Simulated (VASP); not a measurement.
## TiSb2: structure and properties in VASP

What structure and properties does LDA give TiSb2, and how near are they to the measured ones? The steps: relaxing cell and atoms (LDA), second relaxation, density, ELF and potential (LDA), band structure (LDA), density of states (LDA), band structure (LDA + SOC), volume scan with LDA, fit for LDA and zone-centre phonons (LDA). The start is a cell from a database of measured crystal structures.

Method: LDA; plane waves and PAW (Ti_sv, Sb), in the first sound run; inputs show where later runs differ, in VASP 6.6.1.

Experimental background.

“The de Hass-van Alphen quantum oscillations in a three-dimensional Dirac semimetal TiSb2” (2020, arxiv:2001.07165) reports for TiSb2, tetragonal CuAl2-type, by single crystal X-ray diffraction (Sb self-flux grown single crystal, 298 K): lattice constant a 6.649 Å; lattice constant c 5.7976 Å.

For TiSb2, CuAl2-type (bulk crystal), “Weyl Semimetallic Phase in High Pressure CrSb2 and Structural Compression Studies of its High Pressure Polymorphs” (2024, arxiv:2407.17136) quotes earlier work: bulk modulus (bulk modulus from resonant ultrasound spectroscopy) 91 GPa [literature value from resonant ultrasound (adiabatic modulus), quoted for comparison].

“Structural and optical studies of FeSb2 under high pressure” (2011, arxiv:1112.0468) quotes from earlier work for TiSb2, tetragonal CuAl2-type (powder, earlier literature measurement, 300 K): Raman mode (A1g) 172 cm⁻¹ [Literature value quoted from Armbruster et al.].

## (1) Starting point

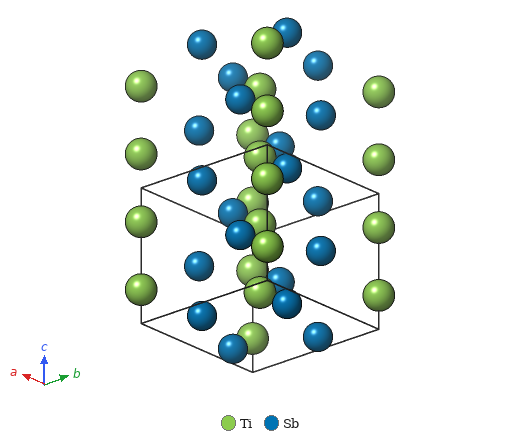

The starting structure, seen from a free direction (titanium green, antimony blue). 1×1×2 cells are drawn. This picture shows the conventional cell, with its axes. Some periodic images of atoms are drawn too.

Coordinates:

```cif
data_structure
_symmetry_space_group_name_H-M 'I4/mcm'
_symmetry_Int_Tables_number 140
_cell_length_a 6.6600
_cell_length_b 6.6600
_cell_length_c 5.8180
_cell_angle_alpha 90.000
_cell_angle_beta 90.000
_cell_angle_gamma 90.000
_cell_volume 258.06
loop_
_atom_site_label
_atom_site_type_symbol
_atom_site_symmetry_multiplicity
_atom_site_Wyckoff_symbol
_atom_site_fract_x
_atom_site_fract_y
_atom_site_fract_z
_atom_site_occupancy
Ti1 Ti 4 a 0.00000 0.00000 0.25000 1
Sb1 Sb 8 h 0.15156 0.65156 0.00000 1
```

## (2) Relaxing cell and atoms (LDA)

The start need not lie at this functional's minimum. ISIF = 3 frees volume, shape and positions, and EDIFFG sets the threshold on forces and stress at which the search stops. LDA, the lowest rung, knows the local density alone.

The input, INCAR:

```
SYSTEM = TiSb2
PREC = Accurate
ENCUT = 400
EDIFF = 1E-06
NELM = 100
ISMEAR = 0
SIGMA = 0.05
LREAL = .FALSE.
ALGO = Normal
GGA = CA
NBANDS = 28
LASPH = .TRUE.
LORBIT = 11
LWAVE = .FALSE.
LCHARG = .FALSE.
KPAR = 4
IBRION = 2
NSW = 60
ISIF = 3
EDIFFG = -0.01
```

The input, POSCAR:

```
TiSb2
1.0
   -3.3300000000      3.3300000000      2.9090000000
    3.3300000000     -3.3300000000      2.9090000000
    3.3300000000      3.3300000000     -2.9090000000
Ti Sb
2 4
Direct
    0.2500000000      0.2500000000      0.0000000000
    0.7500000000      0.7500000000      0.0000000000
    0.6515600000      0.1515600000      0.8031200000
    0.1515600000      0.3484400000      0.5000000000
    0.3484400000      0.8484400000      0.1968800000
    0.8484400000      0.6515600000      0.5000000000
```

The input, KPOINTS:

```
Automatic mesh
0
Gamma
5 5 5
0 0 0
```

PAW data sets: Ti_sv and Sb (LDA family, release 64).

Command:

```bash
> mpirun -np 4 vasp_std
```

What it wrote:

```text
[banner, memory and clock lines left out]
running    4 mpi-ranks, on    1 nodes
 distrk:  each k-point on    1 cores,    4 groups
 distr:  one band on    1 cores,    1 groups

 POSCAR found type information on POSCAR TiSb
 POSCAR found :  2 types and       6 ions
 LDA part: xc-table for (Slater(with rela. corr.)+CA(PZ))
 , standard interpolation
 POSCAR, INCAR and KPOINTS ok, starting setup
 FFT: planning ... GRIDC
 FFT: planning ... GRID_SOFT
 FFT: planning ... GRID
 WAVECAR not read
 entering main loop
       N       E                     dE             d eps       ncg     rms          rms(c)
DAV:   1     0.387916650171E+03    0.38792E+03   -0.16750E+04  1016   0.126E+03
DAV:   2     0.839617179109E+01   -0.37952E+03   -0.37057E+03  1084   0.383E+02
DAV:   3    -0.374748855552E+02   -0.45871E+02   -0.45002E+02  1688   0.118E+02
DAV:   4    -0.415494265684E+02   -0.40745E+01   -0.40567E+01  1548   0.304E+01
DAV:   5    -0.418269386310E+02   -0.27751E+00   -0.27743E+00  1480   0.629E+00    0.141E+01
DAV:   6    -0.409563984680E+02    0.87054E+00   -0.42788E+01  1424   0.374E+01    0.937E+00
DAV:   7    -0.393361879748E+02    0.16202E+01   -0.16618E+01  1404   0.234E+01    0.508E+00
DAV:   8    -0.391898712856E+02    0.14632E+00   -0.12737E+00  1284   0.751E+00    0.892E-01
DAV:   9    -0.391882092607E+02    0.16620E-02   -0.63312E-02  1536   0.189E+00    0.558E-01
DAV:  10    -0.391873255454E+02    0.88372E-03   -0.11995E-02  1584   0.893E-01    0.112E-01
DAV:  11    -0.391871822907E+02    0.14325E-03   -0.17743E-03  1428   0.294E-01    0.601E-02
DAV:  12    -0.391871744774E+02    0.78133E-05   -0.11794E-04  1488   0.624E-02    0.512E-03
DAV:  13    -0.391871745593E+02   -0.81931E-07   -0.33517E-06  1200   0.121E-02
   1 F= -.39187175E+02 E0= -.39186344E+02  d E =-.391872E+02
 curvature:   0.00 expect dE= 0.000E+00 dE for cont linesearch  0.000E+00
 trial: gam= 0.00000 g(F)=  0.688E-02 g(S)=  0.317E+00 ort = 0.000E+00 (trialstep = 0.100E+01)
 search vector abs. value=  0.324E+00
 bond charge predicted
       N       E                     dE             d eps       ncg     rms          rms(c)
DAV:   1    -0.421374834312E+02   -0.29503E+01   -0.70247E+01  1308   0.806E+01    0.142E+01
DAV:   2    -0.402659331451E+02    0.18716E+01   -0.30242E+01  1452   0.423E+01    0.556E+00
DAV:   3    -0.393692618002E+02    0.89667E+00   -0.86285E+00  1468   0.176E+01    0.363E+00
DAV:   4    -0.391592922893E+02    0.20997E+00   -0.14339E+00  1400   0.901E+00    0.131E+00
DAV:   5    -0.391871395059E+02   -0.27847E-01   -0.21383E-01  1528   0.277E+00    0.734E-01
DAV:   6    -0.392040743181E+02   -0.16935E-01   -0.22172E-02  1652   0.575E-01    0.279E-01
DAV:   7    -0.392080053617E+02   -0.39310E-02   -0.12080E-02  1708   0.436E-01    0.112E-01
DAV:   8    -0.392083812223E+02   -0.37586E-03   -0.14394E-03  1552   0.204E-01    0.233E-02
DAV:   9    -0.392084150278E+02   -0.33805E-04   -0.15793E-04  1584   0.551E-02    0.158E-02
DAV:  10    -0.392084154565E+02   -0.42869E-06   -0.18900E-05  1408   0.291E-02    0.765E-03
DAV:  11    -0.392084154164E+02    0.40092E-07   -0.83183E-07   796   0.660E-03
   2 F= -.39208415E+02 E0= -.39207537E+02  d E =-.212409E-01
[...]
3 F= -.39277743E+02 E0= -.39276901E+02  d E =-.905687E-01
[...]
4 F= -.39277732E+02 E0= -.39276889E+02  d E =-.905574E-01
[...]
5 F= -.39283606E+02 E0= -.39282685E+02  d E =-.587402E-02
[...]
6 F= -.39283983E+02 E0= -.39283030E+02  d E =-.625077E-02
[...]
7 F= -.39283988E+02 E0= -.39283037E+02  d E =-.520149E-05
 trial-energy change:   -0.000005  1 .order   -0.000007   -0.000144    0.000131
 step:   0.5092(harm=  0.5092)  dis= 0.00005  next Energy=   -39.284020 (dE=-0.377E-04)
 bond charge predicted
       N       E                     dE             d eps       ncg     rms          rms(c)
DAV:   1    -0.392843259628E+02   -0.33834E-03   -0.70283E-03  1288   0.828E-01    0.148E-01
DAV:   2    -0.392842342065E+02    0.91756E-04   -0.51151E-03  1540   0.499E-01    0.773E-02
DAV:   3    -0.392840341085E+02    0.20010E-03   -0.14176E-03  1352   0.209E-01    0.338E-02
DAV:   4    -0.392840153221E+02    0.18786E-04   -0.95388E-05  1404   0.692E-02    0.717E-03
DAV:   5    -0.392840178783E+02   -0.25562E-05   -0.21483E-05  1496   0.202E-02    0.710E-03
DAV:   6    -0.392840190910E+02   -0.12127E-05   -0.12712E-06   796   0.646E-03    0.354E-03
DAV:   7    -0.392840199548E+02   -0.86387E-06   -0.28001E-06  1112   0.636E-03
   8 F= -.39284020E+02 E0= -.39283068E+02  d E =-.371957E-04
 curvature:  -0.26 expect dE=-0.351E-06 dE for cont linesearch -0.322E-06
 trial: gam= 0.00000 g(F)=  0.307E-09 g(S)=  0.136E-05 ort =-0.137E-04 (trialstep = 0.879E+00)
 search vector abs. value=  0.136E-05
 reached required accuracy - stopping structural energy minimisation
```

Run time: 63 s. Hardware: 4 MPI ranks of Intel Xeon Platinum 8259CL at 2.50GHz (Skylake/Cascade Lake), shared host; peak memory 0.79 GiB; 4.2 min of CPU time.

Lines that name or quote the potential files are left out of all logs, and their timing lines are given in words.

OUTCAR, selected parts (step 2):

```text
ion  position               nearest neighbor table
   1  0.250  0.250  0.000-   2 2.91   2 2.91   4 2.92   4 2.92   6 2.92   6 2.92   3 2.92   5 2.92
                             3 2.92   5 2.92
   2  0.750  0.750  0.000-   1 2.91   1 2.91   6 2.92   6 2.92   4 2.92   4 2.92   5 2.92   3 2.92
                             5 2.92   3 2.92
   3  0.652  0.152  0.803-   5 2.85   2 2.92   1 2.92   2 2.92   1 2.92   5 3.45   5 3.45   6 3.54
                             4 3.54   4 3.54   6 3.54   6 3.58   4 3.58   4 3.58   6 3.58
   4  0.152  0.348  0.500-   6 2.85   1 2.92   2 2.92   1 2.92   2 2.92   6 3.45   6 3.45   5 3.54
                             3 3.54   3 3.54   5 3.54   3 3.58   5 3.58   3 3.58   5 3.58
   5  0.348  0.848  0.197-   3 2.85   1 2.92   2 2.92   1 2.92   2 2.92   3 3.45   3 3.45   6 3.54
                             4 3.54   6 3.54   4 3.54   6 3.58   4 3.58   6 3.58   4 3.58
   6  0.848  0.652  0.500-   4 2.85   2 2.92   1 2.92   2 2.92   1 2.92   4 3.45   4 3.45   5 3.54
                             3 3.54   3 3.54   5 3.54   3 3.58   5 3.58   5 3.58   3 3.58

  LATTYP: Found a body centered tetragonal cell.
 ALAT       =     6.6600000000
 C/A-ratio  =     0.8735735736

 Subroutine GETGRP returns: Found 16 space group operations
 (whereof  8 operations were pure point group operations)

The static configuration has the point symmetry C_4h.
 The point group associated with its full space group is D_4h.

 Found     18 irreducible k-points:

   k-points           NKPTS =     18   k-points in BZ     NKDIM =     18   number of bands    NBANDS=     28

   dimension x,y,z NGX =    36 NGY =   36 NGZ =   36
   dimension x,y,z NGXF=    72 NGYF=   72 NGZF=   72

   ENCUT  =  400.0 eV  29.40 Ry    5.42 a.u.   9.03  9.03  9.03*2*pi/ulx,y,z

   NELECT =      44.0000    total number of electrons

 k-points in reciprocal lattice and weights: Automatic mesh
   0.00000000  0.00000000  0.00000000       0.008
   0.20000000 -0.00000000  0.00000000       0.064
   0.40000000 -0.00000000  0.00000000       0.064
   0.20000000  0.20000000  0.00000000       0.064
   0.40000000  0.20000000  0.00000000       0.128
  -0.40000000  0.20000000 -0.00000000       0.128
  -0.20000000  0.20000000  0.00000000       0.032
   0.40000000  0.40000000  0.00000000       0.064
  -0.40000000  0.40000000  0.00000000       0.032
[...]
-0.40000000  0.40000000  0.40000000       0.032
  -0.40000000 -0.40000000  0.40000000       0.016

 average (electrostatic) potential at core
       1 -70.5658       2 -70.5658       3 -83.3147       4 -83.3147       5 -83.3147
       6 -83.3147

 E-fermi :  10.3259

 k-point     1 :       0.0000    0.0000    0.0000
  band No.  band energies     occupation
    ...
     18       7.1255      2.00000
     19       7.1255      2.00000
     20       7.7807      2.00000
     21       8.5085      2.00000
     22       9.3024      2.00000
     23      10.6644      0.00000
     24      11.0446      0.00000
     25      11.7600      0.00000
     26      11.7600      0.00000
     27      12.0809      0.00000
    ...

 k-point     2 :       0.2000   -0.0000    0.0000
  band No.  band energies     occupation
    ...
     18       7.5550      2.00000
     19       7.8913      2.00000
     20       8.4235      2.00000
     21       8.4491      2.00000
     22       9.3610      2.00000
     23      11.0156      0.00000
     24      11.0886      0.00000
     25      11.5022      0.00000
     26      11.5421      0.00000
     27      12.1903      0.00000
    ...

 k-point     3 :       0.4000   -0.0000    0.0000
  band No.  band energies     occupation
    ...
     18       8.4923      2.00000
     19       8.7256      2.00000
     20       8.9853      2.00000
     21       9.3273      2.00000
     22       9.8161      2.00000
     23      10.6625      0.00000
     24      10.9255      0.00000
     25      11.2596      0.00000
     26      11.2935      0.00000
     27      12.1660      0.00000
    ...

  Total       -0.0085476     -0.0085476     -0.0047941      0.0000000      0.0000000      0.0000000
  in kB       -0.1114004     -0.1114004     -0.0624808      0.0000000      0.0000000      0.0000000
  external PRESSURE =      -0.0950939 kB  Pullay stress =       0.0000000 kB

  energy-cutoff  :      400.00
  volume of cell :      122.93
      direct lattice vectors                 reciprocal lattice vectors
    -3.287483860  3.287483860  2.843683855     0.000000000  0.152092001  0.175828266
     3.287483860 -3.287483860  2.843683855     0.152092001  0.000000000  0.175828266
     3.287483860  3.287483860 -2.843683855     0.152092001  0.152092001  0.000000000

 POSITION                                       TOTAL-FORCE (eV/Angst)
 -----------------------------------------------------------------------------------
      0.00000      0.00000      1.42184        -0.000000     -0.000000     -0.000000
      0.00000      0.00000      4.26553         0.000000     -0.000000     -0.000000
      1.00796      4.29544      0.00000        -0.000028     -0.000028     -0.000000
      2.27952      1.00796      0.00000         0.000028     -0.000028     -0.000000
      2.27952     -1.00796      2.84368         0.000028      0.000028      0.000000
      1.00796      2.27952      2.84368        -0.000028      0.000028     -0.000000
 -----------------------------------------------------------------------------------
    total drift:                                0.000000     -0.000000      0.000000

  FREE ENERGIE OF THE ION-ELECTRON SYSTEM (eV)
  ---------------------------------------------------
  free  energy   TOTEN  =       -39.2840199548 eV

  energy  without entropy=      -39.2821166363  energy(sigma->0) =      -39.28306830

 reached required accuracy - stopping structural energy minimisation

 total charge
# of ion       s       p       d       tot
------------------------------------------
    1        2.163   6.111   2.066  10.341
    2        2.163   6.111   2.066  10.341
    3        1.162   1.289   0.055   2.506
    4        1.162   1.289   0.055   2.506
    5        1.162   1.289   0.055   2.506
    6        1.162   1.289   0.055   2.506
--------------------------------------------------
tot          8.975  17.378   4.351  30.704

[... 3 further parts left out ...]
```

The k-mesh is coarse for a metal. The run keeps the 16 symmetry operations of its start, so it cannot find a distortion of lower symmetry.

The steps of the relaxation:

```tsv
step	energy less that of the first step (eV)	largest force (eV/Å)	pressure (GPa)	volume (Å³)
1	0.0000	0.1888	-4.50	129.03
2	-0.0212	0.1769	4.86	118.09
3	-0.0906	0.1857	0.09	123.01
4	-0.0906	0.1855	0.19	122.89
5	-0.0964	0.0446	0.11	122.84
6	-0.0968	0.0001	0.10	122.81
7	-0.0968	0.0000	-0.09	123.04
8	-0.0968	0.0000	-0.01	122.93
```

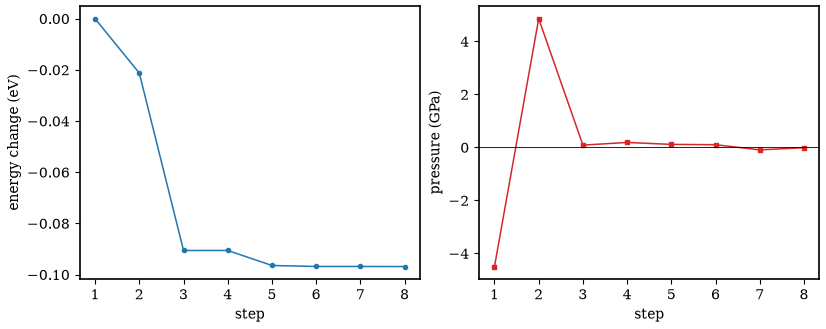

Energy and pressure along the relaxation.

```tsv
conventional cell, symmetrised	before	after	change
a (Å)	6.660	6.575	-1.3 %
b (Å)	6.660	6.575	-1.3 %
c (Å)	5.818	5.687	-2.2 %
volume (Å³/atom)	21.51	20.49	-4.7 %
```

The atoms that moved most (Å, as changes of fractional coordinates times the final cell):

```tsv
atom	dx	dy	dz	length
Sb3	0.011	0.011	0.000	0.016
Sb5	-0.011	-0.011	0.000	0.016
Sb6	0.011	-0.011	0.000	0.016
Sb4	-0.011	0.011	0.000	0.016
```

Final coordinates:

```cif
data_structure
_symmetry_space_group_name_H-M 'P 1'
_symmetry_Int_Tables_number 1
_cell_length_a 5.4499
_cell_length_b 5.4499
_cell_length_c 5.4499
_cell_angle_alpha 105.799
_cell_angle_beta 105.799
_cell_angle_gamma 117.096
_cell_volume 122.93
loop_
_atom_site_label
_atom_site_type_symbol
_atom_site_fract_x
_atom_site_fract_y
_atom_site_fract_z
_atom_site_occupancy
Ti1 Ti 0.25000 0.25000 0.00000 1
Ti2 Ti 0.75000 0.75000 0.00000 1
Sb3 Sb 0.65330 0.15330 0.80661 1
Sb4 Sb 0.15330 0.34670 0.50000 1
Sb5 Sb 0.34670 0.84670 0.19339 1
Sb6 Sb 0.84670 0.65330 0.50000 1
```

Numbers from this step:

```
electrons                       : 44
bands                           : 28
irreducible k-points            : 18
symmetry operations             : 16
free energy (TOTEN)             : -39.28 eV
energy at zero smearing         : -39.28 eV
Fermi energy                    : 10.33 eV
pressure                        : -0.009509 GPa
metallic                        : yes
SCF cycles over all ionic steps : 71
```

It ends with forces under 0.001 eV/Å and a pressure of -0.01 GPa. The volume lies -4.7 % from that of the database's start, which holds the thermal and zero-point expansion of its experiment. LDA is known to overbind.

(Continued in part 2 of 6.)

[Lines on the potential files, build, host, timing and source positions are cut from VASP's logs without a mark.]

[Logs are printed without paths, hosts, clocks, repeated set-up lines and the standing remarks that a program may print on its own settings, such as how far it seeks lower states.]

[Hosts, paths, dates, database ids (printed as entryN), source tags and the programs' standing remarks are cut or masked in the printed files.]

[A measured line is paired with the nearest computed mode of its activity, which favours agreement.]

[In band tables of VASP the shares of atoms and orbitals are scaled to a sum of 1 inside the atoms' spheres.]
